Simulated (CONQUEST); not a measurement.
Si: converge calculation

The run: converge calculation of Si (P-1, 4 atoms in the cell). Method and program: Kohn-Sham DFT of a periodic cell, PBE, PseudoDojo NC PBE, no spin polarisation (CONQUEST 1.3).

The structure derives from a Materials Project entry. It belongs to a series of runs on one base structure; here: multisite_range = 5.

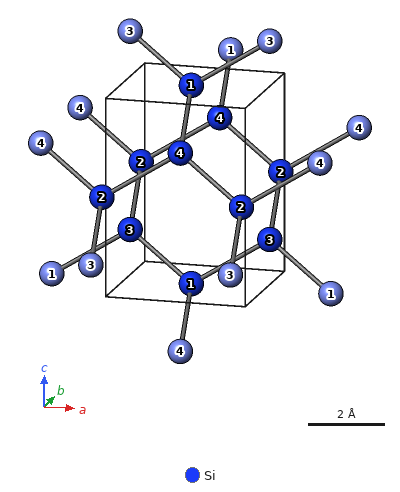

**Figure 1.** The input geometry (ball-and-stick view of the cell of the calculation, seen slightly off an axis; neighbours outside the cell are drawn fainter; atoms are numbered from 1 in the order of the input).

Input file
```
IO.Title Si
IO.Coordinates coords.dat
IO.FractionalAtomicCoords T
IO.Iprint 2
IO.Iprint_init 1
General.NumberOfSpecies 1
General.PseudopotentialType hamann
AtomMove.TypeOfRun static
AtomMove.FullStress T
Grid.GridCutoff 120
DM.SolutionMethod diagon
Diag.MPMesh T
Diag.GammaCentred T
Diag.MPMeshX 5
Diag.MPMeshY 5
Diag.MPMeshZ 4
Diag.kT 0.00183747
minE.SCTolerance 1e-6
Basis.MultisiteSF T
Multisite.LFD T
Multisite.Smear T
SC.MaxIters 100
IO.AtomChargeOutput T
%block ChemicalSpeciesLabel
1 28.090 Si
%endblock
%block Si
Atom.NumberOfSupports 4
Atom.MultisiteRange 5
Atom.LFDRange 5
%endblock
```

Hardware: 1 thread of Intel Xeon (Granite Rapids), 16 GiB of memory available, shared host.

Run as:
```bash
OMP_NUM_THREADS=1 Conquest
```

The program's output
```
Simulation cell dimensions:     7.2741 a0 x     7.2741 a0 x    10.2871 a0

      Atomic coordinates (a0)
         Atom         X         Y         Z  Species
            1    3.5165    3.3911    0.0724        1
            2    7.1535    7.0282    5.2159        1
            3    0.2076    3.8222    2.5358        1
            4    3.8447    0.1851    7.6794        1

         Monkhorst-Pack mesh:   5 x   5 x   4 gamma-centred
        This calculation includes non-local pseudopotentials,
         with a maximum core radius of      7.12043063

    Job title: Si
    Job to be run: static calculation

    Ground state search:
      Support functions represented with PAO basis
      Multi-site SFs used with local filter diagonalisation
      Non-spin-polarised electrons
      Solving for the K matrix using diagonalisation
      Using Fermi-Dirac smearing

    Integration grid size:     36 x   36 x   60

    Integration grid spacing:  0.202 a0 x 0.202 a0 x 0.171 a0

    Number of species:  1
    --------------------------------------------------------
    |   #  mass (au)  Charge (e)  SF Rad (a0)  NSF  Label  |
    --------------------------------------------------------
    |   1     28.090       4.000       12.120    4  Si     |
    --------------------------------------------------------

          PAOs are contracted to multi-site support functions
          SCF tolerance:                 0.00000100
          SCF iterations:               100

    The functional used will be GGA PBE96

           radial cut-off to be used is taken to be max PAO cut-off radius for this species:    7.120431

           greatest ang. mom. for making density from PAOs:  2
    Minimum blocs/proc is     1215. Maximum blocs/proc is     1215
    set_atom_dens: In set_atomic_density, electrons :      16.000000000000
 matrix_size & matrix_size_padH =           16          16
    Init_SFcoeff: Time for making initial multi-site SF coeffficients:           6.60425600 ms

    Screened ion int: energy:     -10.867441280612 Ha

    new_SC_potl: Starting.  Tolerance:  0.10000E-05

    PulayMixSC: Starting Pulay mixing, A_up =  0.500 A_dn =  0.500
    PulayMixSC: Spin non-polarised calculation.
    Init_SFcoeff: Time for making initial multi-site SF coeffficients:           6.46904700 ms
          Harris-Foulkes Energy            :       -16.816052556070503 Ha
          GroundState Energy (E-(1/2)TS)   :       -16.816083403914000 Ha
          Free Energy (E-TS)               :       -16.816114251757497 Ha
          DFT Total Energy                 :       -16.803039792557222 Ha
          Total number of electrons        :        16.000000000000000
    PulayMixSC: Pulay iteration     1 residual:              0.54430E-02
    Init_SFcoeff: Time for making initial multi-site SF coeffficients:           6.53477500 ms
          Harris-Foulkes Energy            :       -16.807106560128524 Ha
          GroundState Energy (E-(1/2)TS)   :       -16.807142576054360 Ha
          Free Energy (E-TS)               :       -16.807178591980197 Ha
          DFT Total Energy                 :       -16.805366766721011 Ha
          Total number of electrons        :        16.000024391002825
    PulayMixSC: Pulay iteration     2 residual:              0.23007E-02
    Init_SFcoeff: Time for making initial multi-site SF coeffficients:           6.51649600 ms
          Harris-Foulkes Energy            :       -16.805592908076164 Ha
          GroundState Energy (E-(1/2)TS)   :       -16.805635112066778 Ha
          Free Energy (E-TS)               :       -16.805677316057391 Ha
          DFT Total Energy                 :       -16.805576654797953 Ha
          Total number of electrons        :        16.000046634846957
    PulayMixSC: Pulay iteration     3 residual:              0.20063E-03
    Init_SFcoeff: Time for making initial multi-site SF coeffficients:           6.59297600 ms
          Harris-Foulkes Energy            :       -16.805582906978401 Ha
          GroundState Energy (E-(1/2)TS)   :       -16.805625594858657 Ha
          Free Energy (E-TS)               :       -16.805668282738914 Ha
          DFT Total Energy                 :       -16.805582804368665 Ha
          Total number of electrons        :        16.000049677644263
    PulayMixSC: Pulay iteration     4 residual:              0.11662E-04
    Init_SFcoeff: Time for making initial multi-site SF coeffficients:           6.48988000 ms
          Harris-Foulkes Energy            :       -16.805583021628323 Ha
          GroundState Energy (E-(1/2)TS)   :       -16.805625562719758 Ha
          Free Energy (E-TS)               :       -16.805668103811197 Ha
          DFT Total Energy                 :       -16.805583017765997 Ha
          Total number of electrons        :        16.000050410918284
    PulayMixSC: Pulay iteration     5 residual:              0.26096E-05
    Init_SFcoeff: Time for making initial multi-site SF coeffficients:           6.48257000 ms
          Harris-Foulkes Energy            :       -16.805583040824438 Ha
          GroundState Energy (E-(1/2)TS)   :       -16.805625518928654 Ha
          Free Energy (E-TS)               :       -16.805667997032867 Ha
          DFT Total Energy                 :       -16.805583040496735 Ha
          Total number of electrons        :        16.000048743673972
    PulayMixSC: Pulay iteration     6 residual:              0.57210E-06
    PulayMixSC: Reached SCF tolerance of  0.57210E-06 after      6 iterations
      | Number of electrons      =        16.000049
      |* band energy as 2Tr[K.H] =        -5.964253310657838 Ha
      |  screened ion-ion energy =       -10.867441280611514 Ha
      |  Ha correction           =        -0.250398240156847 Ha
      |  XC correction           =         0.276507108018788 Ha
      | GS Energy as E-(1/2)TS   =       -16.805625518928654 Ha
      | Free Energy as E-TS      =       -16.805667997032867 Ha
      |* Harris-Foulkes energy   =       -16.805583040824438 Ha
      |* DFT total energy        =       -16.805583040496735 Ha
      |  estimated accuracy      =        -0.000000000327702 Ha

    force: Forces on atoms (Ha/a0)
    force:  Atom   X              Y              Z
    force:     1   0.0496379471   0.0465881285  -0.0070257803
    force:     2   0.0496379471   0.0465881285  -0.0070257803
    force:     3  -0.0496599769  -0.0464892589   0.0069711784
    force:     4  -0.0496599769  -0.0464892589   0.0069711784

    force: Maximum force :        0.04965998(Ha/a0) on atom         4 in x direction
    force: Force Residual:        0.06840944 Ha/a0
    force: Total stress:         -4.77630643     1.99395744     7.35480471 GPa
                             1.98647275    -3.09744300    -6.59269115
                             7.39202920    -6.62838787    -5.53987260
    force: Average pressure:      4.47120734 GPa

    force: Finished force
    get_E_and_F: Change in energy during last step of electronic optimisation: -0.19196E-07

    BIBLIOGRAPHY: Please consider citing the following references in the conquest.bib file

    CONQUEST:         Bowler2002pt, Miyazaki2004, Nakata2020
    Basis:            Bowler2019, Nakata2014, Nakata2015
    DM:               Bowler:2006xr
    Pseudopotentials: Hamann2013, Bowler2019
    XC functional:    Perdew1996
```

File coords.dat
```
    7.2740828284     0.0000000000     0.0000000000
    0.0000000000     7.2740828284     0.0000000000
    0.0000000000     0.0000000000    10.2871065889
4
  0.4834245000   0.4661915000   0.0070365000 1 T T T
  0.9834245000   0.9661915000   0.5070365000 1 T T T
  0.0285430000   0.5254510000   0.2465040000 1 T T T
  0.5285430000   0.0254510000   0.7465040000 1 T T T
```

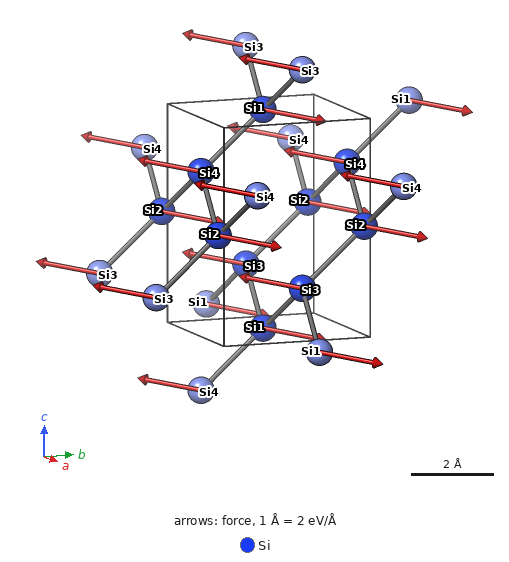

**Figure 2.** Forces on the atoms as red arrows (ball-and-stick view of the cell of the calculation, seen slightly off an axis; neighbours outside the cell are drawn fainter; atoms are numbered from 1 in the order of the input). The largest act on all 4 Si atoms (3.52 eV/Å). The geometry is not a stationary point of this energy.

Key numbers

| quantity | value |
| --- | --- |
| outcome | converged |
| space group (tolerance 0.01 Å) | P-1 (2) |
| electrons treated | 16 |
| free energy | −457.3055 eV |
| Fermi energy of the self-consistent step | −2.642 eV |
| gap on the k-point mesh | 0.08 eV |
| pressure | 4.47 GPa |
| largest force (length of the vector) | 3.519 eV/Å |
| wall time | 17 s |
| peak memory | 0.53 GiB |
